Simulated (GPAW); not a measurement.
# Energy loss in GaSb at growing momentum

GaSb (space group F4̄3m, No. 216), with a = 6.118 Å. GPAW computed the loss function with LDA in the random-phase approximation, with local fields, on 10 × 10 × 10 k-points and with Lorentzian lines of 0.30 eV full width. Each curve belongs to one momentum that the fast electron hands over, and is widened by a Gaussian of 0.8 eV, much as a spectrometer would do.

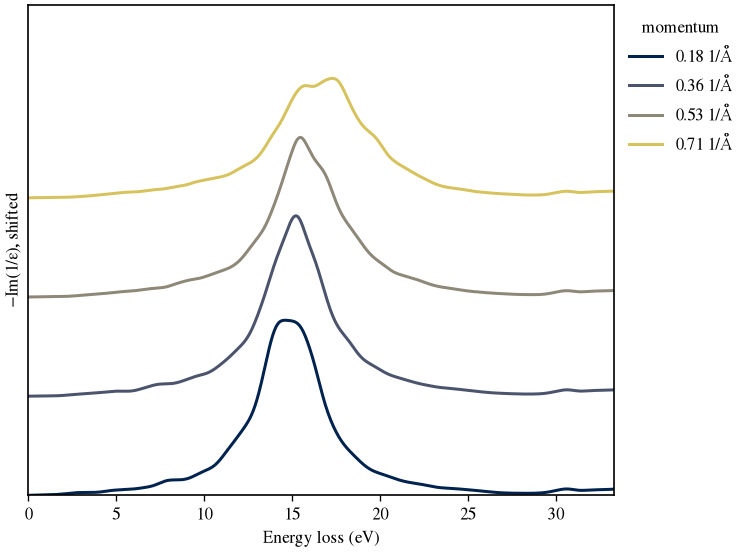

| momentum (1/Å) | highest point (eV) | its height |
| --- | --- | --- |
| 0.18 | 14.6 | 3.24 |
| 0.36 | 15.2 | 3.34 |
| 0.53 | 15.5 | 2.96 |
| 0.71 | 17.3 | 2.21 |

The highest point moves up with momentum, from 14.6 to 17.3 eV. Such a step can come from weight that passes from one maximum to another, rather than from one excitation that shifts. The momentum points along a body diagonal of the cube.

Small ripples in the curves can come from the mesh.

Wall times in the study that this comes from, which may hold more runs than are used here (GPAW, LDA, GaSb, 2 atoms, cutoff 500 eV), all on 1 thread of Arm Neoverse N1, shared host:

| run | k-mesh | local-field cutoff | wall time |
| --- | --- | --- | --- |
| SCF | 6×6×6 | – | 10 s |
| states at fixed density | 10×10×10 | – | 2.8 min |
| loss spectrum | 10×10×10 | 50 eV | 3.2 min |

Each time is that of one step. Some steps read the files of earlier runs, which need not all be listed here.
